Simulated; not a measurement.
# Band structure of MoTe₂, by shell

MoTe₂ in the hexagonal space group P6̄m2, with a = 3.560 Å and c = 17.524 Å. An LDA calculation by the program (a plane-wave cutoff of 420 eV and 12 × 12 × 2 k-points). The size of the dots shows how much of each state lies on each shell, as shares of the weight projected on atoms.

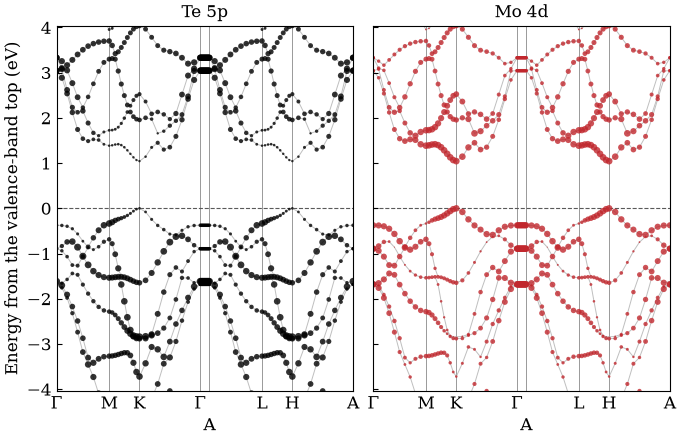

At the valence-band top, at K and H, 86 % of the weight lies on Mo 4d and 14 % on Te 5p. At the conduction-band bottom, at K and H, 89 % of the weight lies on Mo 4d and 11 % on Te 5p. Both band edges lie at K and H on this path. The smallest gap on the path, 1.04 eV, is a vertical one to within 0.01 eV. LDA as a rule gives too small a gap, so the measured one is probably larger. No spin–orbit coupling is included, which for Te changes the bands noticeably.

The run (SCF and bands, LDA, Te2Mo, 3 atoms, k-mesh 12×12×2, cutoff 420 eV) took 27 s on 4 threads of Arm Neoverse V1, shared host.
